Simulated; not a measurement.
# KI: infrared lines

KI, cubic, space group Fm3̄m (No. 225); a = 7.066 Å. The modes were computed with PBE by linear response (a plane-wave cutoff of 420 eV and 8 × 8 × 8 k-points). Each line is drawn with a width of 4 cm⁻¹, chosen for the plot; the lines are those of transverse modes, and the longitudinal ones of polar modes lie higher.

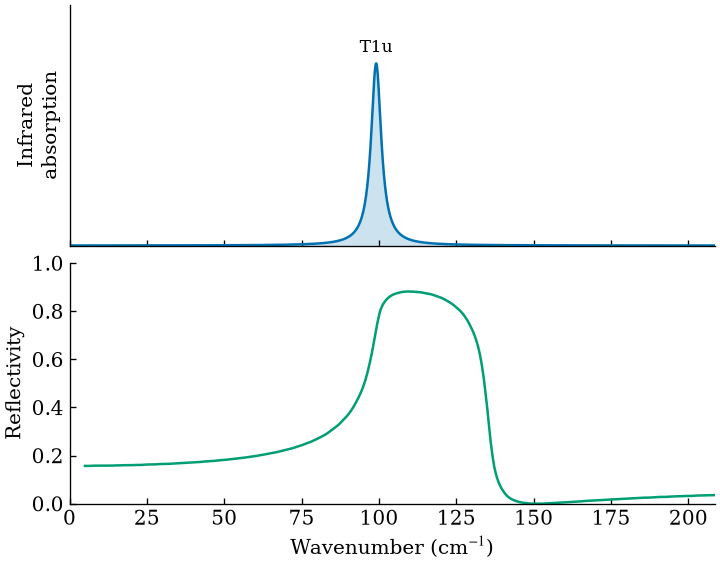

With two atoms in the primitive cell there are 3 optical modes. The two transverse ones lie at 99.1 cm⁻¹; the longitudinal one is lifted by its electric field. The vibrations raise the dielectric constant from 2.87 (electrons alone) to 5.35. By the Lyddane–Sachs–Teller relation the longitudinal partner of the single infrared mode then lies at 135 cm⁻¹. More than 80 % of the light is reflected from about 100 to 125 cm⁻¹: the reststrahlen band. The reflectivity treats each mode as an oscillator whose damping is assumed to be 2 % of its frequency.

The run (DFPT phonons, PBE, KI, 2 atoms, k-mesh 8×8×8, cutoff 420 eV) took 10 s on 4 threads of Arm Neoverse V2, shared host.
